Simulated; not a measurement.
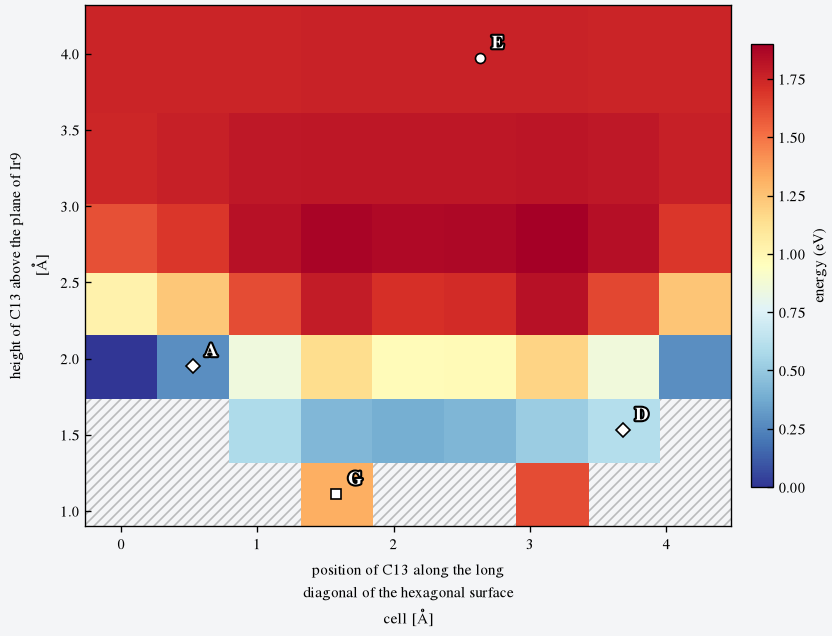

CO on an Ir(111) slab cut from the Fm-3m phase, its upper half relaxed before the scan (12 atoms of substrate and one adsorbate in a 2 × 2 cell). 
- CO is moved along a line over the surface and along the normal, above a rigid substrate.
- Coordinates scanned: (1) position of C13 along the long diagonal of the hexagonal surface cell, from above Ir9; (2) height of C13 above the plane of Ir9.
- The scan uses a 9 × 7 grid. At 10 points there is no value (left out of the scan, as a rule where atoms come close).
- Points are written as (first, second).
- Energies are in eV, from the lowest grid point.
- The runs have no spin polarisation; a magnetic state may lie lower.
- Theory: DFT PBE, scalar-relativistic, plane waves, PAW. Settings: cutoff 420 eV, k-mesh 6×6×1, gaussian smearing 0.1 eV, no spin polarisation.

The picture shows one coloured cell a grid point, hatched blanks where no value was computed, lettered points.

Question: Is G the lowest point of the computed grid?

Answer: No. G lies 1.32 eV above the lowest grid point, which is at (0.00 Å, 1.95 Å).

Question: Rank the lettered points by energy, lowest first.

Answer: A (0.28 eV), D (0.60 eV), G (1.32 eV), E (1.76 eV).

PAW datasets: the set soft_1.

Cost: the run behind this (14 atoms in its input) took 40 min (wall time) on 4 threads of Arm Neoverse N1. Command: `dft run input.yaml --threads 4 --pin off --max-ram 12288MiB --backend cpu --events-out ev --progress --plain --runs-dir out`. The host was shared, so the time is rough. The program was a development build.
